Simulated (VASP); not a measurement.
# Atoms in MnS

MnS (space group Fm3̄m, No. 225), with a = 4.750 Å. Cell and atoms were relaxed with LDA in VASP.

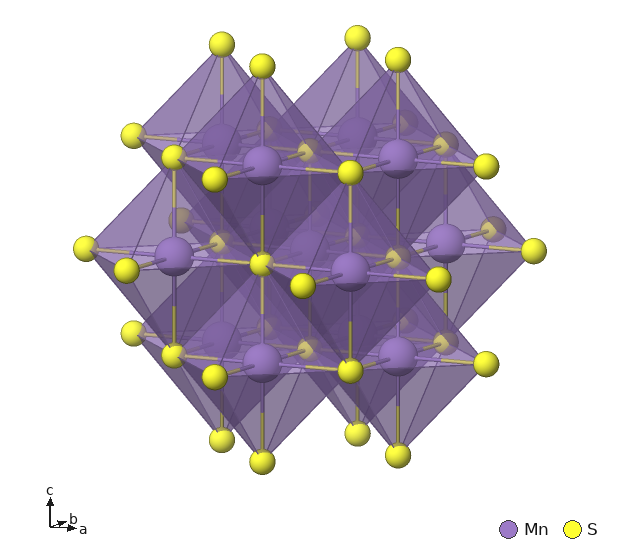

The Mn atoms sit inside the shaded polyhedra. The frame is the conventional cell. Atoms beyond the cell are drawn where they complete the neighbours of those inside.

Each Mn has six S neighbours, 2.38 Å away, at the corners of a regular octahedron. The MnS₆ octahedra share edges and corners with one another. Each S is bound to six Mn. Taken together, the bonds run through the whole crystal in three dimensions.

The conventional cell holds 4 formula units in 107.2 Å³, which makes a density of 5.39 g/cm³.

The run (VASP, cell relaxation, LDA, spin-polarised, MnS, 2 atoms, k-mesh 7×7×7, cutoff 400 eV) took 12 s on 1 MPI rank of Intel Xeon 6975P-C (Granite Rapids), shared host.
